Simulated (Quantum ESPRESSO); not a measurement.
# Angle-resolved view of monolayer InCl, part 4 of 7

Wanted: the bands by layer, the work function or ionisation potential, and valence spectra of monolayer InCl.

Quantum ESPRESSO 7.5; DFT, PBEsol, plane waves, ultrasoft GBRV pseudopotentials, scalar-relativistic (the session's first sound run).

So far, gap on the k-mesh (eV): step 2 (the crystal that the slab is cut from) 1.39.

## (6) Projected DOS and spectra

projwfc.x splits the states by atom and shell, which the spectra need, since each shell has its own cross section.

projwfc.in

```
&projwfc
  prefix = 'pes'
  outdir = './tmp'
  filpdos = 'pes'
  ngauss = 0
  degauss = 0.00882
  DeltaE = 0.05
  Emin = -30.43
  Emax = 11.57
/
```

Launch:

```console
> OMP_NUM_THREADS=1 mpirun -n 8 projwfc.x -in projwfc.in > projwfc.out
```

Output:

```text
[banner, memory and clock lines left out]
Program PROJWFC v.7.5 starts

          URL

     ./tmp/pes.save/

     IMPORTANT: XC functional enforced from input :
     Exchange-correlation= PBESOL
                           (   1   4  10   8   0   0   0)
     Any further DFT definition will be discarded
     Please, verify this is what you really want

     negative rho (up, down):  3.145E-02 0.000E+00

     Gaussian broadening (read from input): ngauss,degauss=   0    0.008820

     Calling projwave ....
     one sub-group per band group will be used

     linear algebra parallelized on   4 procs

  Problem Sizes
  natomwfc =           26
  nx       =           13
  nbnd     =           28
  nkstot   =           16
  npwx     =         1199
  nkb      =           72

     Atomic states used for projection
     (read from pseudopotential files):

     state #   1: atom   1 (In ), wfc  1 (l=2 m= 1)
     state #   2: atom   1 (In ), wfc  1 (l=2 m= 2)
     state #   3: atom   1 (In ), wfc  1 (l=2 m= 3)
     state #   4: atom   1 (In ), wfc  1 (l=2 m= 4)
     state #   5: atom   1 (In ), wfc  1 (l=2 m= 5)
     state #   6: atom   1 (In ), wfc  2 (l=0 m= 1)
     state #   7: atom   1 (In ), wfc  3 (l=1 m= 1)
     state #   8: atom   1 (In ), wfc  3 (l=1 m= 2)
     state #   9: atom   1 (In ), wfc  3 (l=1 m= 3)
     state #  10: atom   2 (Cl ), wfc  1 (l=0 m= 1)
     state #  11: atom   2 (Cl ), wfc  2 (l=1 m= 1)
     state #  12: atom   2 (Cl ), wfc  2 (l=1 m= 2)
     state #  13: atom   2 (Cl ), wfc  2 (l=1 m= 3)
     state #  14: atom   3 (Cl ), wfc  1 (l=0 m= 1)
     state #  15: atom   3 (Cl ), wfc  2 (l=1 m= 1)
     state #  16: atom   3 (Cl ), wfc  2 (l=1 m= 2)
     state #  17: atom   3 (Cl ), wfc  2 (l=1 m= 3)
     state #  18: atom   4 (In ), wfc  1 (l=2 m= 1)
     state #  19: atom   4 (In ), wfc  1 (l=2 m= 2)
     state #  20: atom   4 (In ), wfc  1 (l=2 m= 3)
     state #  21: atom   4 (In ), wfc  1 (l=2 m= 4)
     state #  22: atom   4 (In ), wfc  1 (l=2 m= 5)
     state #  23: atom   4 (In ), wfc  2 (l=0 m= 1)
     state #  24: atom   4 (In ), wfc  3 (l=1 m= 1)
     state #  25: atom   4 (In ), wfc  3 (l=1 m= 2)
     state #  26: atom   4 (In ), wfc  3 (l=1 m= 3)

 k =   0.0000000000  0.0000000000  0.0000000000
==== e(   1) =   -16.38842 eV ====
     psi = 0.440*[#  10]+0.440*[#  14]+0.034*[#   6]+0.034*[#  23]+0.025*[#   7]
          +0.025*[#  24]
    |psi|^2 = 1.000
==== e(   2) =   -15.96394 eV ====
     psi = 0.428*[#  10]+0.428*[#  14]+0.063*[#   1]+0.063*[#  18]+0.007*[#   6]
          +0.007*[#  23]
    |psi|^2 = 0.999
==== e(   3) =   -14.60397 eV ====
     psi = 0.499*[#   4]+0.499*[#  21]
    |psi|^2 = 0.999
==== e(   4) =   -14.60040 eV ====
     psi = 0.477*[#   4]+0.477*[#  21]+0.022*[#   1]+0.022*[#  18]
    |psi|^2 = 0.999
==== e(   5) =   -14.58642 eV ====
     psi = 0.474*[#   1]+0.474*[#  18]+0.022*[#   4]+0.022*[#  21]+0.003*[#  11]
          +0.003*[#  15]
    |psi|^2 = 1.000
==== e(   6) =   -14.55756 eV ====
     psi = 0.500*[#   5]+0.500*[#  22]
    |psi|^2 = 0.999
==== e(   7) =   -14.55460 eV ====
     psi = 0.500*[#   5]+0.500*[#  22]
    |psi|^2 = 1.000
==== e(   8) =   -14.54949 eV ====
     psi = 0.498*[#   2]+0.498*[#  19]+0.001*[#  12]+0.001*[#  16]
    |psi|^2 = 1.000
==== e(   9) =   -14.54943 eV ====
     psi = 0.499*[#   3]+0.499*[#  20]
    |psi|^2 = 1.000
==== e(  10) =   -14.53404 eV ====
     psi = 0.500*[#   3]+0.500*[#  20]
    |psi|^2 = 1.000
==== e(  11) =   -14.53310 eV ====
     psi = 0.500*[#   2]+0.500*[#  19]
    |psi|^2 = 1.000
==== e(  12) =   -14.33599 eV ====
     psi = 0.436*[#   1]+0.436*[#  18]+0.061*[#  10]+0.061*[#  14]+0.001*[#   6]
          +0.001*[#  23]
    |psi|^2 = 1.000
==== e(  13) =    -6.08452 eV ====
     psi = 0.271*[#   6]+0.271*[#  23]+0.218*[#  11]+0.218*[#  15]+0.008*[#  10]
          +0.008*[#  14]
    |psi|^2 = 0.995
==== e(  14) =    -5.00778 eV ====
     psi = 0.420*[#  11]+0.420*[#  15]+0.067*[#   7]+0.067*[#  24]+0.007*[#  10]
          +0.007*[#  14]+0.003*[#   1]+0.003*[#  18]
    |psi|^2 = 0.997
==== e(  15) =    -4.71755 eV ====
     psi = 0.442*[#  12]+0.442*[#  16]+0.055*[#   8]+0.055*[#  25]+0.001*[#   2]
          +0.001*[#  19]
    |psi|^2 = 0.998
==== e(  16) =    -4.61725 eV ====
     psi = 0.446*[#  13]+0.446*[#  17]+0.052*[#   9]+0.052*[#  26]+0.001*[#   3]
          +0.001*[#  20]
    |psi|^2 = 0.998
[...]
psi = 0.456*[#   6]+0.456*[#  23]+0.030*[#  10]+0.030*[#  14]+0.005*[#   7]
          +0.005*[#  24]+0.002*[#  12]+0.002*[#  16]
[...]
psi = 0.462*[#  12]+0.462*[#  16]+0.035*[#   8]+0.035*[#  25]+0.001*[#   6]
          +0.001*[#  23]
[...]
psi = 0.468*[#  13]+0.468*[#  17]+0.031*[#   9]+0.031*[#  26]
[...]
psi = 0.250*[#  11]+0.250*[#  15]+0.193*[#   6]+0.193*[#  23]+0.049*[#   7]
          +0.049*[#  24]+0.002*[#  10]+0.002*[#  14]
[...]
psi = 0.382*[#   7]+0.382*[#  24]+0.027*[#  11]+0.027*[#  15]+0.021*[#   6]
          +0.021*[#  23]
[...]
psi = 0.283*[#   7]+0.283*[#  24]+0.050*[#  11]+0.050*[#  15]+0.017*[#  10]
          +0.017*[#  14]+0.002*[#   6]+0.002*[#  23]
[...]
psi = 0.045*[#   7]+0.045*[#  24]+0.008*[#  11]+0.008*[#  15]+0.002*[#  10]
          +0.002*[#  14]
[...]
psi = 0.027*[#   7]+0.027*[#  24]
[...]
psi = 0.003*[#   8]+0.003*[#  25]
[...]
psi = 0.442*[#   8]+0.442*[#  25]+0.034*[#  12]+0.034*[#  16]
[...]
psi = 0.446*[#   9]+0.446*[#  26]+0.031*[#  13]+0.031*[#  17]
[...]
psi = 0.053*[#   7]+0.053*[#  24]+0.010*[#  11]+0.010*[#  15]+0.002*[#  10]
          +0.002*[#  14]
[...]
k =   0.0000000000  0.1694850715  0.0000000000
[...]
psi = 0.437*[#  10]+0.437*[#  14]+0.027*[#   6]+0.027*[#  23]+0.022*[#   7]
          +0.022*[#  24]+0.010*[#   9]+0.010*[#  26]+0.001*[#   3]+0.001*[#  20]

[...]
+0.009*[#  26]+0.004*[#   6]+0.004*[#  23]+0.002*[#   3]+0.002*[#  20]
          +0.001*[#   7]+0.001*[#  24]
[...]
psi = 0.494*[#   4]+0.494*[#  21]+0.004*[#   3]+0.004*[#  20]
[...]
psi = 0.458*[#   4]+0.458*[#  21]+0.041*[#   1]+0.041*[#  18]
[...]
+0.003*[#  15]
[...]
psi = 0.497*[#   5]+0.497*[#  22]
[...]
+0.001*[#  16]
[...]
+0.005*[#  21]
[...]
psi = 0.448*[#   2]+0.448*[#  19]+0.051*[#   5]+0.051*[#  22]
[...]
psi = 0.498*[#   5]+0.498*[#  22]
[...]
psi = 0.499*[#   3]+0.499*[#  20]
[...]
+0.002*[#  10]+0.002*[#  14]+0.002*[#   8]+0.002*[#  25]
[...]
k =   0.1666666667  0.1694850715  0.0000000000
[...]
+0.002*[#   7]+0.002*[#  24]+0.001*[#   9]+0.001*[#  26]
[...]
+0.003*[#   6]+0.003*[#  23]+0.002*[#  10]+0.002*[#  14]
[...]
+0.003*[#  13]+0.003*[#  17]+0.003*[#  12]+0.003*[#  16]
[...]
k =   0.1666666667  0.3389701430  0.0000000000
[...]
+0.003*[#   7]+0.003*[#  24]+0.002*[#   8]+0.002*[#  25]
[...]
+0.011*[#   7]+0.011*[#  24]+0.007*[#   8]+0.007*[#  25]
[...]
+0.009*[#   6]+0.009*[#  23]+0.001*[#  10]+0.001*[#  14]
[...]
+0.005*[#   9]+0.005*[#  26]+0.002*[#  10]+0.002*[#  14]
[...]
+0.004*[#   9]+0.004*[#  26]+0.002*[#  10]+0.002*[#  14]
[...]
+0.002*[#  10]+0.002*[#  14]+0.001*[#   8]+0.001*[#  25]
[...]
+0.001*[#  12]+0.001*[#  16]+0.001*[#  10]+0.001*[#  14]
[...]
k =   0.1666666667 -0.5084552145  0.0000000000
[...]
+0.006*[#   3]+0.006*[#  20]+0.002*[#   6]+0.002*[#  23]
[...]
k =   0.3333333333  0.0000000000  0.0000000000
[...]
k =   0.3333333333  0.1694850715  0.0000000000
[...]
k =   0.3333333333  0.3389701430  0.0000000000
[...]
k =   0.3333333333 -0.5084552145  0.0000000000
[...]
k =  -0.5000000000  0.0000000000  0.0000000000
[...]
psi = 0.490*[#   3]+0.490*[#  20]+0.010*[#   5]+0.010*[#  22]
[...]
psi = 0.490*[#   3]+0.490*[#  20]+0.010*[#   5]+0.010*[#  22]
[...]
psi = 0.459*[#   9]+0.459*[#  26]+0.003*[#  13]+0.003*[#  17]
[...]
psi = 0.459*[#   9]+0.459*[#  26]+0.003*[#  13]+0.003*[#  17]
[...]
k =  -0.5000000000  0.1694850715  0.0000000000
[...]
+0.001*[#  18]
[...]
+0.001*[#  18]
[...]
+0.002*[#  23]
[...]
+0.002*[#  23]
[...]
+0.002*[#  10]+0.002*[#  14]
[...]
+0.002*[#  10]+0.002*[#  14]
[...]
+0.002*[#  17]+0.001*[#  23]
[...]
+0.002*[#  17]+0.001*[#  23]
[...]
k =  -0.5000000000  0.3389701430  0.0000000000
[...]
+0.001*[#  15]+0.001*[#  17]
[...]
+0.001*[#  15]+0.001*[#  17]
[...]
+0.004*[#  14]
[...]
+0.004*[#  14]
[...]
+0.008*[#   7]+0.008*[#  24]
[...]
+0.008*[#   7]+0.008*[#  24]
[...]
+0.004*[#   8]+0.004*[#  25]+0.002*[#  13]+0.002*[#  17]
[...]
+0.004*[#   8]+0.004*[#  25]+0.002*[#  13]+0.002*[#  17]
[...]
+0.010*[#  10]+0.010*[#  14]+0.004*[#  11]+0.004*[#  15]
[...]
+0.010*[#  10]+0.010*[#  14]+0.004*[#  11]+0.004*[#  15]
[...]
+0.015*[#  12]+0.015*[#  16]+0.003*[#   6]+0.003*[#  23]
[...]
+0.015*[#  12]+0.015*[#  16]+0.003*[#   6]+0.003*[#  23]
[...]
+0.048*[#  16]+0.016*[#  11]+0.016*[#  15]+0.003*[#  10]+0.003*[#  14]
          +0.002*[#   8]+0.002*[#  25]+0.001*[#   6]+0.001*[#  23]
[...]
+0.048*[#  16]+0.016*[#  11]+0.016*[#  15]+0.003*[#  10]+0.003*[#  14]
          +0.002*[#   8]+0.002*[#  25]+0.001*[#   6]+0.001*[#  23]
[...]
+0.006*[#  26]+0.003*[#  12]+0.003*[#  16]+0.002*[#   7]+0.002*[#  24]

[...]
+0.006*[#  26]+0.003*[#  12]+0.003*[#  16]+0.002*[#   7]+0.002*[#  24]

[...]
k =  -0.5000000000 -0.5084552145  0.0000000000
[...]
+0.013*[#  18]+0.007*[#   7]+0.007*[#  24]+0.002*[#   6]+0.002*[#  23]

[...]
+0.013*[#  18]+0.007*[#   7]+0.007*[#  24]+0.002*[#   6]+0.002*[#  23]

[...]
psi = 0.283*[#   2]+0.283*[#  19]+0.215*[#   3]+0.215*[#  20]
[...]
psi = 0.283*[#   2]+0.283*[#  19]+0.215*[#   3]+0.215*[#  20]
[...]
psi = 0.499*[#   4]+0.499*[#  21]
[...]
psi = 0.499*[#   4]+0.499*[#  21]
[...]
+0.016*[#  24]+0.002*[#  10]+0.002*[#  14]
[...]
+0.016*[#  24]+0.002*[#  10]+0.002*[#  14]
[...]
+0.052*[#  26]+0.050*[#   8]+0.050*[#  25]
[...]
+0.052*[#  26]+0.050*[#   8]+0.050*[#  25]
[...]
psi = 0.318*[#   6]+0.318*[#  23]+0.155*[#  11]+0.155*[#  15]+0.021*[#   7]
          +0.021*[#  24]
[...]
psi = 0.318*[#   6]+0.318*[#  23]+0.155*[#  11]+0.155*[#  15]+0.021*[#   7]
          +0.021*[#  24]
[...]
==== e(  21) =     2.67516 eV ====
     psi = 0.259*[#   9]+0.259*[#  26]+0.110*[#   8]+0.110*[#  25]+0.068*[#  12]
          +0.068*[#  16]+0.027*[#  13]+0.027*[#  17]
    |psi|^2 = 0.930
==== e(  22) =     2.67516 eV ====
     psi = 0.259*[#   9]+0.259*[#  26]+0.110*[#   8]+0.110*[#  25]+0.068*[#  12]
          +0.068*[#  16]+0.027*[#  13]+0.027*[#  17]
    |psi|^2 = 0.930
==== e(  23) =     2.95537 eV ====
     psi = 0.230*[#   8]+0.230*[#  25]+0.085*[#   9]+0.085*[#  26]+0.060*[#  13]
          +0.060*[#  17]+0.023*[#  12]+0.023*[#  16]+0.005*[#   7]+0.005*[#  24]

    |psi|^2 = 0.806
==== e(  24) =     2.95537 eV ====
     psi = 0.230*[#   8]+0.230*[#  25]+0.085*[#   9]+0.085*[#  26]+0.060*[#  13]
          +0.060*[#  17]+0.023*[#  12]+0.023*[#  16]+0.005*[#   7]+0.005*[#  24]

    |psi|^2 = 0.806
==== e(  25) =     3.26773 eV ====
     psi = 0.420*[#   7]+0.420*[#  24]+0.032*[#  11]+0.032*[#  15]+0.008*[#  10]
          +0.008*[#  14]+0.002*[#   8]+0.002*[#  25]
    |psi|^2 = 0.928
==== e(  26) =     3.26773 eV ====
     psi = 0.420*[#   7]+0.420*[#  24]+0.032*[#  11]+0.032*[#  15]+0.008*[#  10]
          +0.008*[#  14]+0.002*[#   8]+0.002*[#  25]
    |psi|^2 = 0.928
==== e(  27) =     6.71060 eV ====
     psi = 0.004*[#   7]+0.004*[#  24]+0.001*[#  11]+0.001*[#  15]
    |psi|^2 = 0.011
==== e(  28) =     6.71095 eV ====
     psi = 0.004*[#   7]+0.004*[#  24]+0.001*[#  11]+0.001*[#  15]
    |psi|^2 = 0.011

Lowdin Charges:

     Atom #   1: total charge =  12.6728, s =  1.8872,
     Atom #   1: total charge =  12.6728, p =  0.7899, pz=  0.3035, px=  0.2440, py=  0.2424,
     Atom #   1: total charge =  12.6728, d =  9.9958, dz2=  1.9990, dxz=  1.9993, dyz=  1.9992, dx2-y2=  1.9991, dxy=  1.9992,
     Atom #   2: total charge =   7.2728, s =  1.9038,
     Atom #   2: total charge =   7.2728, p =  5.3690, pz=  1.7890, px=  1.7877, py=  1.7924,
     Atom #   2: total charge =   7.2728, d =  0.0000, dz2=  0.0000, dxz=  0.0000, dyz=  0.0000, dx2-y2=  0.0000, dxy=  0.0000,
     Atom #   3: total charge =   7.2728, s =  1.9038,
     Atom #   3: total charge =   7.2728, p =  5.3690, pz=  1.7890, px=  1.7877, py=  1.7924,
     Atom #   3: total charge =   7.2728, d =  0.0000, dz2=  0.0000, dxz=  0.0000, dyz=  0.0000, dx2-y2=  0.0000, dxy=  0.0000,
     Atom #   4: total charge =  12.6728, s =  1.8872,
     Atom #   4: total charge =  12.6728, p =  0.7899, pz=  0.3035, px=  0.2440, py=  0.2424,
     Atom #   4: total charge =  12.6728, d =  9.9958, dz2=  1.9990, dxz=  1.9993, dyz=  1.9992, dx2-y2=  1.9991, dxy=  1.9992,
     Spilling Parameter:   0.0027
```

Elapsed: 0.97 s, on 8 MPI ranks of Arm Neoverse V2, shared host.

This step gave:

```yaml
zero_of_energy: valence-band maximum
gap_from_the_dos_mesh: 2.729 eV
share_of_occupied_states_in_no_projected_shell: 0.0025 of the occupied states in the window
```

The DOS has structure finer than the step of the table below, so its rows give means over 1 eV, whole bins alone (the curve runs from -15.1 to 5.71 eV). Peaks (eV: height): total -14.4: 11.6, -12.9: 74.7; In 4d -12.9: 74; Cl 3p -4.5: 3.71, -3.4: 3.16, -2.8: 6.2, -2.4: 6.62; In 5s -4.9: 1.70, -4.5: 1.92, -0.8: 1.90, -0.2: 3.88; In 5p 3.1: 3.49, 3.7: 3.31, 4.4: 6.31, 5.2: 5.35.

DOS against E, zero at the valence-band maximum; means over each step; values in states/eV/cell:

```
E (eV)    total    In 4d    Cl 3p    In 5s   In 5p    Cl 3s
   -14     2.56    0.230  0.00214   0.0155   0.117     2.20
   -13     20.0     19.6   0.0384  0.00277  0.0150    0.275
   -12   0.0254   0.0226   2.3e-5   1.6e-5  8.1e-5  0.00271
   -11        0        0        0        0       0        0
   -10        0        0        0        0       0        0
    -9        0        0        0        0       0        0
    -8        0        0        0        0       0        0
    -7        0        0        0        0       0        0
    -6        0        0   7.3e-6   5.0e-6       0        0
    -5     2.55  0.00401     1.46    0.966  0.0842   0.0234
    -4     1.86  0.00461     1.23    0.412   0.185   0.0310
    -3     4.19   0.0149     3.38    0.252   0.519   0.0121
    -2     3.45   0.0129     3.21   0.0297   0.184  0.00505
    -1     1.46  0.00129    0.525    0.807  0.0942  0.00883
     0     2.49  0.00112    0.897     1.25   0.293  0.00876
     1        0        0        0        0       0        0
     2  0.00106        0   6.9e-5   6.5e-6  8.7e-4   7.0e-5
     3     2.06   3.9e-4    0.100   0.0555    1.67   0.0803
     4     3.67  0.00120    0.375   0.0505    2.77   0.0642
     5     4.69  0.00132    0.425   0.0552    3.36   0.0285
```

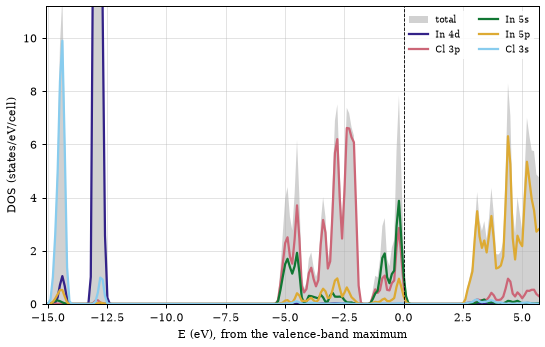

DOS, plotted against E. The peaks of deep states run off the scale.

Sums over each group's atoms; a table of it gives point samples, which can step over narrow peaks. The DOS of the group by E, zero at the valence-band maximum; 7 of 10 lines; values in states/eV:

| E (eV) | layer 1: In 4d | other layers: In 4d | layer 2: Cl 3p | layer 3: Cl 3p | layer 1: In 5s | other layers: In 5s | layer 1: In 5p |
| --- | --- | --- | --- | --- | --- | --- | --- |
| -15.0 | 4.5e-4 | 4.5e-4 | 1.8e-4 | 1.8e-4 | 0.00397 | 0.00397 | 0.00476 |
| -12.5 | 1.02 | 1.02 | 0.00131 | 0.00131 | 5.4e-4 | 5.4e-4 | 0.00334 |
| -10.0 | 0 | 0 | 0 | 0 | 0 | 0 | 0 |
| -7.5 | 0 | 0 | 0 | 0 | 0 | 0 | 0 |
| -5.0 | 0.00265 | 0.00265 | 0.982 | 0.982 | 0.662 | 0.662 | 0.0473 |
| -2.5 | 0.00938 | 0.00938 | 2.40 | 2.40 | 0.0758 | 0.0758 | 0.250 |
| 0.0 | 5.3e-4 | 5.3e-4 | 0.496 | 0.496 | 0.706 | 0.706 | 0.187 |
| 2.5 | 0 | 0 | 0.00270 | 0.00270 | 2.7e-4 | 2.7e-4 | 0.0340 |
| 5.0 | 5.1e-4 | 5.1e-4 | 0.155 | 0.155 | 0.0210 | 0.0210 | 1.38 |

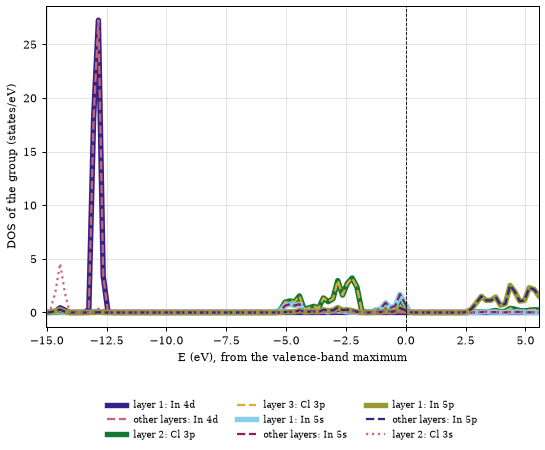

DOS of the group, plotted against E.

This run's widths, added to any smearing of the DOS itself: Gaussian 0.6 eV, Lorentzian 0.05 eV. Table of intensity by binding energy, zero at the valence-band maximum; values in % of the maximum within 13 eV:

| binding energy (eV) | 21.2 eV | 60 eV | 1486.7 eV | 8047.8 eV | 9251.7 eV |
| --- | --- | --- | --- | --- | --- |
| 0 | 20.2 | 0.295 | 1.37 | 8.12 | 10.0 |
| 2 | 65.5 | 0.748 | 1.59 | 1.70 | 1.81 |
| 4 | 23.9 | 0.302 | 0.860 | 2.76 | 3.30 |
| 6 | 0.462 | 0.0185 | 0.0318 | 0.0909 | 0.108 |
| 8 | 0.0805 | 0.0262 | 0.0290 | 0.0392 | 0.0419 |
| 10 | 0.0376 | 0.0733 | 0.0761 | 0.0857 | 0.0879 |
| 12 | - | 1.69 | 1.71 | 1.77 | 1.78 |
| 14 | - | 1.63 | 3.54 | 9.91 | 11.2 |

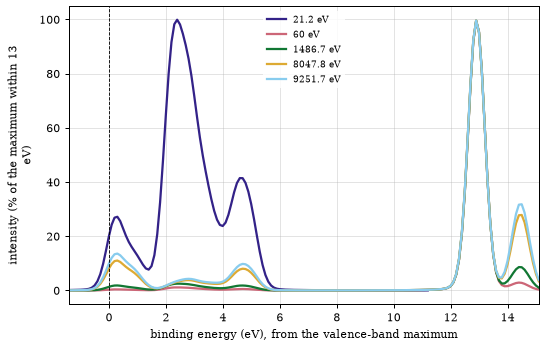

Intensity against binding energy.

Maxima picked by a test of local sharpness, so broad peaks and shoulders can be missing; peaks within 0.45 eV of a curve's cut are left out. Valence peaks, by row:

| photon energy (eV) | binding energy (eV) | height (% of the maximum within 13 eV) | main shell | its share (%) |
| --- | --- | --- | --- | --- |
| 21.2 | 4.618 | 41.69 | Cl 3p | 98.71 |
| 21.2 | 2.368 | 100 | Cl 3p | 98.89 |
| 21.2 | 0.2679 | 27.38 | Cl 3p | 95.63 |
| 60 | 12.92 | 100 | In 4d | 99.9 |
| 1487 | 14.42 | 8.733 | Cl 3s | 78.55 |
| 1487 | 12.92 | 100 | In 4d | 99.44 |
| 8048 | 14.47 | 28.21 | Cl 3s | 91.54 |
| 8048 | 12.92 | 100 | In 4d | 97.97 |
| 8048 | 4.718 | 8.054 | In 5s | 85.28 |
| 8048 | 0.2679 | 11.09 | In 5s | 90.09 |
| 9252 | 14.47 | 32.2 | Cl 3s | 92.17 |
| 9252 | 12.92 | 100 | In 4d | 97.67 |
| 9252 | 4.718 | 9.832 | In 5s | 87.24 |
| 9252 | 2.818 | 4.3 | In 5s | 41.07 |
| 9252 | 0.2679 | 13.68 | In 5s | 91.27 |

(Continued in part 5 of 7.)

[Logs are printed without paths, hosts, clocks, repeated set-up lines and the standing remarks that a program may print on its own settings, such as how far it seeks lower states.]

[Hosts, paths, dates, database ids (printed as entryN), source tags and the programs' standing remarks are cut or masked in the printed files.]

[Maps of the electrostatic potential energy from the unnamed code leave out the sawtooth potential of an applied field or a dipole correction, so their vacuum need not be flat; work functions include it.]
